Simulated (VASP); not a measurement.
## Co3Sn2S2: the relaxed cell at several levels

How close do the usual functionals, with and without dispersion, come to the cell of Co3Sn2S2? The levels: LDA, PBEsol, r2SCAN, r2SCAN + rVV10 and SCAN. The start is a cell from a database of measured crystal structures.

Program: VASP 6.6.1. Level of theory: LDA, spin-polarised from a ferromagnetic start; plane waves and PAW (Co, Sn_d, S), in the first sound run; inputs show where later runs differ. Results are calculated unless marked as measured.

Experimental background.

“Unusual exchange couplings and intermediate temperature Weyl state in Co3Sn2S2” (2021, arxiv:2102.07050) reports for Co3Sn2S2, rhombohedral shandite-type, by neutron powder diffraction, Rietveld (polycrystalline, solid-state reaction, 10 K): lattice constant a (a, hexagonal setting) 5.359 ± 0.003 Å; lattice constant c (c, hexagonal setting) 13.115 ± 0.002 Å.

This is a report of a sequence of runs, with most program output left out.

## (1) The starting structure

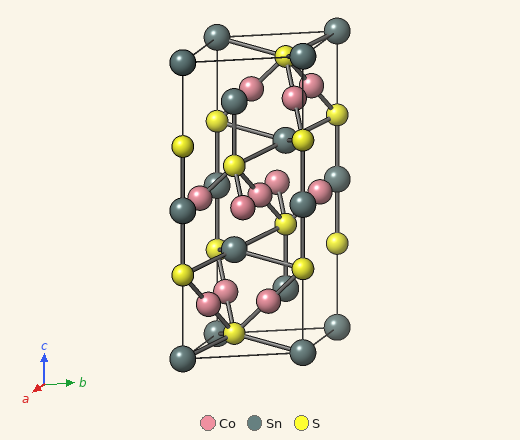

The starting structure, seen slightly off an axis (cobalt pink, tin teal, sulfur yellow). This picture shows the conventional cell, with its axes. Bonds to atoms that aren't drawn are left out. Some periodic images of atoms are drawn too.

## (2) Relaxation with LDA

Properties are meant for the cell that this level of theory prefers, so cell and atoms are relaxed first (ISIF = 3) until forces and stress are small; EDIFFG sets the threshold. LDA, the lowest rung, knows the local density alone.

The input, INCAR:

```
SYSTEM = Co3Sn2S2
PREC = Accurate
ENCUT = 520
EDIFF = 1E-06
NELM = 100
ISMEAR = -1
SIGMA = 0.05
LREAL = .FALSE.
ALGO = Normal
GGA = CA
NBANDS = 49
ISPIN = 2
MAGMOM = 2 2 2 0 0 0 0
LASPH = .TRUE.
LMAXMIX = 4
LORBIT = 11
LWAVE = .FALSE.
LCHARG = .FALSE.
KPAR = 8
IBRION = 2
NSW = 60
ISIF = 3
EDIFFG = -0.01
```

The input, POSCAR:

```
Co3Sn2S2
1.0
    2.6786950000      1.5465452793      4.3758000000
   -2.6786950000      1.5465452793      4.3758000000
    0.0000000000     -3.0930905587      4.3758000000
Co Sn S
3 2 2
Direct
    0.0000000000      0.0000000000      0.5000000000
    0.5000000000      0.0000000000      0.0000000000
    0.0000000000      0.5000000000      0.0000000000
    0.5000000000      0.5000000000      0.5000000000
    0.0000000000      0.0000000000      0.0000000000
    0.2830000000      0.2830000000      0.2830000000
    0.7170000000      0.7170000000      0.7170000000
```

The input, KPOINTS:

```
Automatic mesh
0
Gamma
5 5 5
0 0 0
```

Potentials, in the order of the species: Co, Sn_d and S (PBE family, release 64).

Run with:

```sh
mpirun -np 8 vasp_std
```

Elapsed: 2.7 min, on 8 MPI ranks of AMD EPYC 7R43, shared host; peak memory 2.6 GiB.

The moments of the start collapse, so the state is non-magnetic; other starts or orders were not tried. The k-mesh is coarse for a metal. The PAW data sets were made with PBE, though LDA sets exist; this is a small mismatch. The run keeps the 12 symmetry operations of its start, so it cannot find a distortion of lower symmetry.

Relaxation path:

```
step  energy less that of the first step (eV)  largest force (eV/Å)  pressure (GPa)  volume (Å³)
   1                                   0.0000                0.9626           -8.73       108.77
   2                                   0.1189                1.9443           13.76        95.97
   3                                  -0.1979                0.1513           -0.46       102.77
   4                                  -0.1980                0.1775           -0.21       102.65
   5                                  -0.2004                0.0501           -0.05       102.31
   6                                  -0.2006                0.0009            0.02       102.18
```

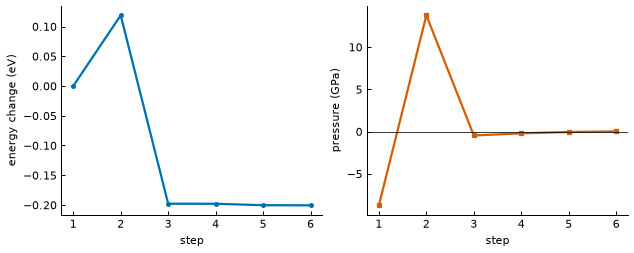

Energy and pressure along the relaxation.

```
conventional cell, symmetrised  before   after  change
                         a (Å)   5.357   5.245  -2.1 %
                         b (Å)   5.357   5.245  -2.1 %
                         c (Å)  13.127  12.868  -2.0 %
              volume (Å³/atom)   15.54   14.60  -6.1 %
```

Final coordinates:

```
Co Sn S
1.0
     2.62233    1.51401    4.28939
    -2.62233    1.51401    4.28939
     0.00000   -3.02801    4.28939
Co Sn S
3 2 2
Cartesian
  0.0000 -1.5140 2.1447
  1.3112 0.7570 2.1447
  -1.3112 0.7570 2.1447
  0.0000 0.0000 6.4341
  0.0000 0.0000 0.0000
  0.0000 0.0000 3.6319
  0.0000 0.0000 9.2363
```

Numbers from this step:

```
electrons                       : 67
bands                           : 49
irreducible k-points            : 19
symmetry operations             : 12
free energy (TOTEN)             : -46.37 eV
energy at zero smearing         : -46.35 eV
Fermi energy                    : 10.39 eV
pressure                        : 0.01618 GPa
metallic                        : yes
SCF cycles over all ionic steps : 62
```

The spin moment in the PAW sphere vanishes on all atoms.

It ends with a largest force of 0.001 eV/Å and a pressure of 0.02 GPa. The volume lies -6.1 % from that of the database's start, which holds the thermal and zero-point expansion of its experiment. LDA is known to overbind. The conventional cell has a = 5.245 and c = 12.868 Å. The moments are lost on the way, which shrinks a magnet's cell; a magnetic solution may have been missed.

## (3) Relaxation with PBEsol

This step: PBEsol, spin-polarised from a ferromagnetic start; plane waves and PAW (Co, Sn_d, S) (VASP 6.6.1).

PBEsol restores the gradient expansion of exchange and is tuned for the cells of solids.

INCAR, as its differences from that of step 2:

```diff
@@ -9,3 +9,3 @@
 ALGO = Normal
-GGA = CA
+GGA = PS
 NBANDS = 49
```

POSCAR is that of step 2.

KPOINTS is that of step 2.

Run with:

```sh
mpirun -np 8 vasp_std
```

It took 3 min on 8 MPI ranks; peak memory 3.1 GiB; 24 min of CPU time.

The magnetic state follows from one typed start and may not be the lowest. The PAW data sets were made with PBE, which is usual practice but a small mismatch for other functionals.

Step by step:

```
step  energy less that of the first step (eV)  largest force (eV/Å)  pressure (GPa)  volume (Å³)
   1                                   0.0000                0.7504           -5.40       108.77
   2                                   0.0357                1.0785            7.49       100.72
   3                                  -0.0802                0.0073           -0.12       104.98
   4                                  -0.0802                0.0242            0.01       104.91
   5                                  -0.0805                0.0096            0.04       104.84
   6                                  -0.0805                0.0020            0.06       104.81
```

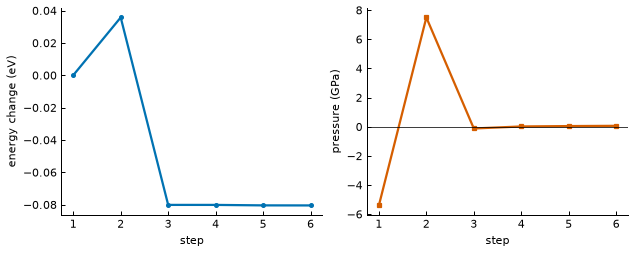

Energy and pressure along the relaxation.

```
conventional cell, symmetrised  before   after  change
                         a (Å)   5.357   5.290  -1.3 %
                         b (Å)   5.357   5.290  -1.3 %
                         c (Å)  13.127  12.976  -1.1 %
              volume (Å³/atom)   15.54   14.97  -3.6 %
```

The atoms that moved most (Å, as changes of fractional coordinates times the final cell):

```
atom     dx     dy      dz  length
  S7  0.000  0.000   0.015   0.015
  S6  0.000  0.000  -0.015   0.015
```

The relaxed structure:

```xyz
7
Lattice="2.6448 1.5270 4.3255 -2.6448 1.5270 4.3255 0.0000 -3.0540 4.3255" Properties=species:S:1:pos:R:3 pbc="T T T"
Co    0.0000   -1.5270    2.1627
Co    1.3224    0.7635    2.1627
Co   -1.3224    0.7635    2.1627
Sn    0.0000    0.0000    6.4882
Sn    0.0000    0.0000    0.0000
S     0.0000    0.0000    3.6570
S     0.0000    0.0000    9.3195
```

This step gave:

```yaml
free_energy_toten: -43.62 eV
energy_at_zero_smearing: -43.61 eV
fermi_energy: 10.15 eV
pressure: 0.05791 GPa
moment_of_the_cell_from_the_last_line_of_the_log: 0.8906 μB
scf_cycles_over_all_ionic_steps: 58
```

Spin moment in the PAW sphere by atom:

```
atom  spin moment in the PAW sphere (μB)
 Co1                               0.301
 Co2                               0.301
 Co3                               0.301
 Sn4                              -0.008
 Sn5                              -0.013
  S6                               0.010
  S7                               0.010
```

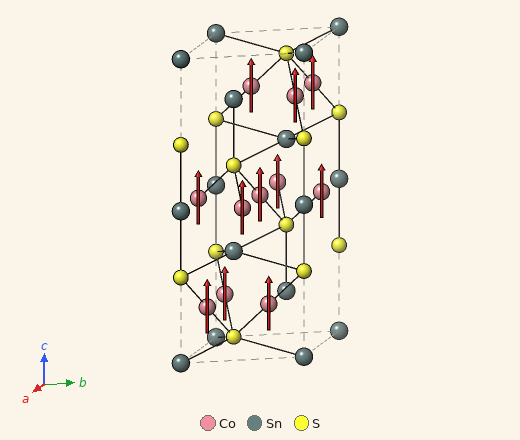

Spin moment in the PAW sphere as arrows, the longest 0.301 μB. Up and down stand for the sign. Arrows give size and sign along the axis of quantisation, drawn up and down the page. Bonds to atoms that aren't drawn are left out. Some periodic images of atoms are drawn too.

It ends at 14.97 Å³/atom, -3.6 % from the start, with 0.06 GPa left. The conventional cell has a = 5.290 and c = 12.976 Å. The largest moment is 0.30 μB.

## (4) Relaxation with r2SCAN

This step: r2SCAN, spin-polarised from a ferromagnetic start; plane waves and PAW (Co, Sn_d, S) (VASP 6.6.1).

r2SCAN adds the kinetic-energy density, costs more than a GGA and is run with LASPH.

INCAR, as its differences from that of step 3:

```diff
@@ -9,3 +9,4 @@
 ALGO = Normal
-GGA = PS
+METAGGA = R2SCAN
+LASPH = .TRUE.
 NBANDS = 49
@@ -13,3 +14,2 @@
 MAGMOM = 2 2 2 0 0 0 0
-LASPH = .TRUE.
 LMAXMIX = 4
```

POSCAR is that of step 3.

KPOINTS is that of step 3.

Run with:

```sh
mpirun -np 8 vasp_std
```

The job ended after 11 min (8 MPI ranks; peak memory 3.4 GiB).

Step by step:

```
step  energy less that of the first step (eV)  largest force (eV/Å)  pressure (GPa)  volume (Å³)
   1                                   0.0000                0.7380           -2.14       108.77
   2                                  -0.0058                0.3670            3.49       105.52
   3                                  -0.0285                0.1845            0.78       107.03
   4                                  -0.0338                0.0397            0.23       107.81
   5                                  -0.0341                0.0160            0.00       108.12
   6                                  -0.0341                0.0010            0.06       108.05
   7                                  -0.0341                0.0058            0.00       108.07
```

```
conventional cell, symmetrised  before   after  change
                         a (Å)   5.357   5.363  +0.1 %
                         b (Å)   5.357   5.363  +0.1 %
                         c (Å)  13.127  13.014  -0.9 %
              volume (Å³/atom)   15.54   15.44  -0.6 %
```

The atoms that moved most (Å, as changes of fractional coordinates times the final cell):

```
atom     dx     dy      dz  length
  S7  0.000  0.000   0.033   0.033
  S6  0.000  0.000  -0.033   0.033
```

The relaxed structure:

```cif
data_structure
_symmetry_space_group_name_H-M 'P 1'
_symmetry_Int_Tables_number 1
_cell_length_a 5.3298
_cell_length_b 5.3298
_cell_length_c 5.3298
_cell_angle_alpha 60.419
_cell_angle_beta 60.419
_cell_angle_gamma 60.419
_cell_volume 108.07
loop_
_atom_site_label
_atom_site_type_symbol
_atom_site_fract_x
_atom_site_fract_y
_atom_site_fract_z
_atom_site_occupancy
Co1 Co 0.00000 0.00000 0.50000 1
Co2 Co 0.50000 0.00000 0.00000 1
Co3 Co 0.00000 0.50000 0.00000 1
Sn4 Sn 0.50000 0.50000 0.50000 1
Sn5 Sn 0.00000 0.00000 0.00000 1
S6 S 0.28045 0.28045 0.28045 1
S7 S 0.71955 0.71955 0.71955 1
```

It ends at 15.44 Å³/atom, -0.6 % from the start, with 0.00 GPa left. The conventional cell has a = 5.363 and c = 13.014 Å. The largest moment is 0.43 μB.

## (5) Relaxation with r2SCAN + rVV10

This step: r2SCAN with rVV10, spin-polarised from a ferromagnetic start; plane waves and PAW (Co, Sn_d, S) (VASP 6.6.1).

LUSE_VDW switches on a nonlocal correlation term for dispersion.

INCAR, as its differences from that of step 4:

```diff
@@ -10,2 +10,6 @@
 METAGGA = R2SCAN
+LUSE_VDW = .TRUE.
+IVDW_NL = 2
+BPARAM = 11.95
+CPARAM = 0.0093
 LASPH = .TRUE.
```

POSCAR is that of step 4.

KPOINTS is that of step 4.

Run with:

```sh
mpirun -np 8 vasp_std
```

Wall time 17 min (8 MPI ranks); peak memory 5.2 GiB.

Relaxation path:

```
step  energy less that of the first step (eV)  largest force (eV/Å)  pressure (GPa)  volume (Å³)
   1                                   0.0000                0.6972           -3.41       108.77
   2                                   0.0117                0.6234            4.95       103.64
   3                                  -0.0401                0.1241            0.35       106.31
   4                                  -0.0419                0.0334            0.09       106.67
   5                                  -0.0420                0.0161           -0.03       106.86
   6                                  -0.0420                0.0011           -0.01       106.80
```

```
conventional cell, symmetrised  before   after  change
                         a (Å)   5.357   5.339  -0.3 %
                         b (Å)   5.357   5.339  -0.3 %
                         c (Å)  13.127  12.979  -1.1 %
              volume (Å³/atom)   15.54   15.26  -1.8 %
```

The atoms that moved most (Å, as changes of fractional coordinates times the final cell):

```
atom     dx     dy      dz  length
  S7  0.000  0.000   0.024   0.024
  S6  0.000  0.000  -0.024   0.024
```

The relaxed structure:

```xyz
7
Lattice="2.6695 1.5412 4.3263 -2.6695 1.5412 4.3263 0.0000 -3.0824 4.3263" Properties=species:S:1:pos:R:3 pbc="T T T"
Co    0.0000   -1.5412    2.1632
Co    1.3347    0.7706    2.1632
Co   -1.3347    0.7706    2.1632
Sn    0.0000    0.0000    6.4895
Sn    0.0000    0.0000    0.0000
S     0.0000    0.0000    3.6494
S     0.0000    0.0000    9.3296
```

It ends at 15.26 Å³/atom, -1.8 % from the start, with -0.01 GPa left. The conventional cell has a = 5.339 and c = 12.979 Å. The largest moment is 0.42 μB. Against plain r2SCAN, the dispersion term moves a by -0.5 % and c by -0.3 %.

## (6) Relaxation with SCAN

This step: SCAN, spin-polarised from a ferromagnetic start; plane waves and PAW (Co, Sn_d, S) (VASP 6.6.1).

SCAN adds the kinetic-energy density; it is numerically more delicate than r2SCAN.

INCAR, as its differences from that of step 5:

```diff
@@ -9,7 +9,3 @@
 ALGO = Normal
-METAGGA = R2SCAN
-LUSE_VDW = .TRUE.
-IVDW_NL = 2
-BPARAM = 11.95
-CPARAM = 0.0093
+METAGGA = SCAN
 LASPH = .TRUE.
```

POSCAR is that of step 5.

KPOINTS is that of step 5.

Run with:

```sh
mpirun -np 8 vasp_std
```

Elapsed: 22 min, on 8 MPI ranks; peak memory 3.3 GiB.

It ends at 15.33 Å³/atom, -1.4 % from the start, with 0.00 GPa left. The conventional cell has a = 5.348 and c = 12.995 Å. The largest moment is 0.42 μB.

## (7) The cells as a table

This step: relaxed cells at several levels; plane waves and PAW (VASP 6.6.1).

This step runs nothing: it gathers the runs above.

Lengths are those of the conventional cell; cost is the wall time of each run, as given at its step, times its ranks, without the set-up around it. Results by level, by row:

```
         level  volume (Å³/atom)  change from the start (%)  a (Å)  c (Å)  largest site moment (μB)  cost (core minutes)
           LDA              14.6                       -6.1  5.245  12.87                         0                 21.5
        PBEsol             14.97                       -3.6   5.29  12.98                     0.301                 24.4
        r2SCAN             15.44                       -0.6  5.363  13.01                     0.426                 89.5
r2SCAN + rVV10             15.26                       -1.8  5.339  12.98                     0.421                  133
          SCAN             15.33                       -1.4  5.348  12.99                     0.425                  177
```

## (8) What came out

| Quantity | Value |
| --- | --- |
| volume, LDA | 14.60 Å³/atom |
| volume, PBEsol | 14.97 Å³/atom |
| volume, r2SCAN | 15.44 Å³/atom |
| volume, r2SCAN + rVV10 | 15.26 Å³/atom |
| volume, SCAN | 15.33 Å³/atom |

What this shows: For Co3Sn2S2 the levels give volumes between 14.60 Å³/atom (LDA) and 15.44 Å³/atom (r2SCAN), a spread of 5.8 %, while the cost of the finished runs spans a factor of 8.2. Within 1 % of experiment on every length: r2SCAN and SCAN. The nearest is r2SCAN. Thermal and zero-point expansion, often some tenths of a per cent in length, bear on this order: with the measured lengths lowered by an assumed 0.4 % the nearest is still r2SCAN. The costs hold the number of ionic steps as well as the price of the functional. LDA ended without moments and the others with them, so the comparison mixes magnetic states. Adding rVV10 to r2SCAN changes the volume by -1.2 % (a by -0.5 % and c by -0.3 %). Within 0.02 Å all end in space group R-3m; the runs can't lower the symmetry of the start. Only the typed magnetic starts were tried, so the magnetic ground state may differ and with it the other results. The largest site moment differs between levels, from 0.00 μB (LDA) to 0.43 μB (r2SCAN); larger moments and larger volumes go together in magnets, so the two can't be judged apart. Each is a single relaxation on the plane waves of the start cell, so larger changes of volume carry a basis-set error that was not tested here.

Computed beside measured:

| quantity | measured | LDA | PBEsol | r2SCAN | r2SCAN + rVV10 | SCAN |
| --- | --- | --- | --- | --- | --- | --- |
| lattice constant a (Å) | 5.359 | 5.245 (-2.1 %) | 5.290 (-1.3 %) | 5.363 (+0.1 %) | 5.339 (-0.4 %) | 5.348 (-0.2 %) |
| lattice constant c (Å) | 13.115 | 12.868 (-1.9 %) | 12.976 (-1.1 %) | 13.014 (-0.8 %) | 12.979 (-1.0 %) | 12.995 (-0.9 %) |

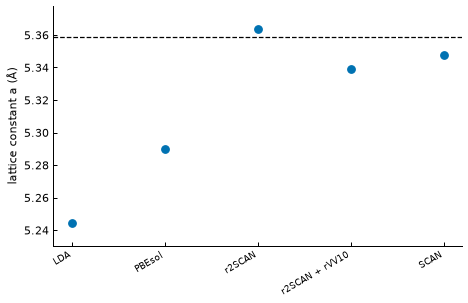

The lattice constant a by level; the dashed line is the measured value.

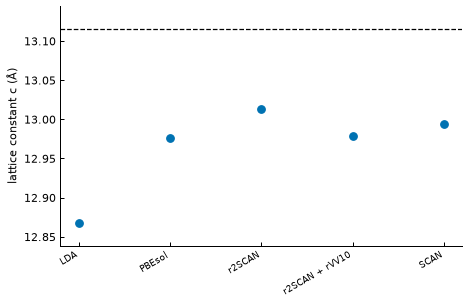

The lattice constant c by level; the dashed line is the measured value.

Measured values from arxiv:2102.07050 (2021).

Verdict: For the lattice constant a, of the levels listed nearest comes r2SCAN (+0.1 %) and farthest LDA (-2.1 %). For the lattice constant c, of the levels listed nearest comes r2SCAN (-0.8 %) and farthest LDA (-1.9 %). The magnetic state of these runs (an ordered one) need not be that of the sample, so the match is not graded. Zero-point motion and thermal expansion (measured at up to 10 K) are not in the computed lattice constants.

[Lines on the potential files, build, host, timing and source positions are cut from VASP's logs without a mark.]

[Logs are printed without paths, hosts, clocks, repeated set-up lines and the standing remarks that a program may print on its own settings, such as how far it seeks lower states.]

[Hosts, paths, dates, database ids (printed as entryN), source tags and the programs' standing remarks are cut or masked in the printed files.]

[A measured line is paired with the nearest computed mode of its activity, which favours agreement.]

[In band tables of VASP the shares of atoms and orbitals are scaled to a sum of 1 inside the atoms' spheres.]
